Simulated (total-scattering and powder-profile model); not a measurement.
# Ripples and resolution in the pair distribution function of KBiF₄

KBiF₄, cubic, space group Fd3̄m (No. 227), with a = 11.845 Å (computed by DFT). G(r) was computed from the structure for X-rays, with the data cut at Q = 12, 16 and 27 Å⁻¹.

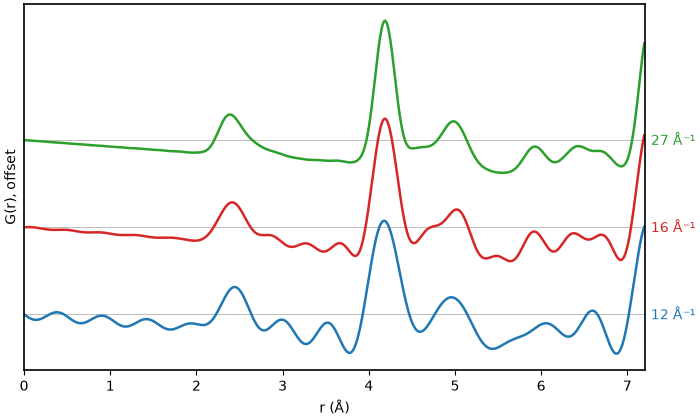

Two distances can be told apart only if they differ by about π/Q_max, which is 0.26 Å at 12 Å⁻¹ and 0.12 Å at 27 Å⁻¹. Thermal motion sets another limit: the pairs at the first distance alone give a peak about 0.27 Å wide, however far the data go. The cut also leaves ripples around every peak, with a period of about 2π/Q_max, 0.52 Å in the lowest curve. They are no distances, though they look like small peaks. The structure is taken as given: this run doesn't tell whether it is the form that the compound takes at room conditions.
